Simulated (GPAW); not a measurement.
# CsCl with and without local fields

CsCl, cubic, space group Pm3̄m (No. 221); a = 4.123 Å. The run used LDA in GPAW, with local fields in the random-phase approximation (RPA), on a mesh of 12 × 12 × 12 k-points, with Lorentzian lines of 0.20 eV full width, widened afterwards by a Gaussian of 0.30 eV to dampen the ripples of the k-mesh.

An outer field makes the electrons answer unevenly within the cell, and that unevenness acts back on them. Leaving it out gives the dashed curve.

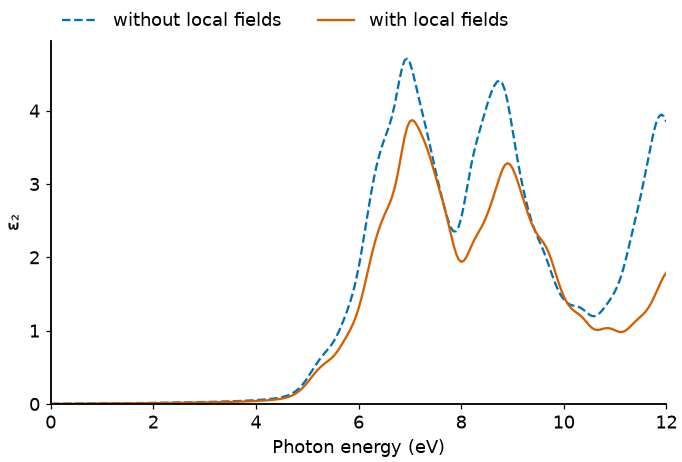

Local fields take the electrons' dielectric constant ε∞ from 3.25 to 2.77, a change of −14.8 %. Over the range shown they shrink the area under ε₂ by 24 %. The tallest peak of ε₂ stays near 7.0 eV while its height goes from 4.71 to 3.87.

Weak waves in the curves can still stem from the k-mesh. No excitons are included, and in a crystal with so wide a gap they dominate the measured onset. LDA as a rule gives too small a gap, so direct absorption probably starts at a higher energy in the real crystal.

Unless a measurement is named, the values are calculated.

Measured cost of this study's runs, whether or not they are used above (GPAW, LDA, CsCl, 2 atoms, cutoff 450 eV), all on 1 thread of AMD EPYC 9R45 (Zen 5), shared host:

| run | k-mesh | local-field cutoff | wall time |
| --- | --- | --- | --- |
| SCF | 6×6×6 | – | 2.3 s |
| states at fixed density | 12×12×12 | – | 50 s |
| dielectric function | 12×12×12 | 120 eV | 13 s |

Each time is that of one step. Some steps read the files of earlier runs, which need not all be listed here.
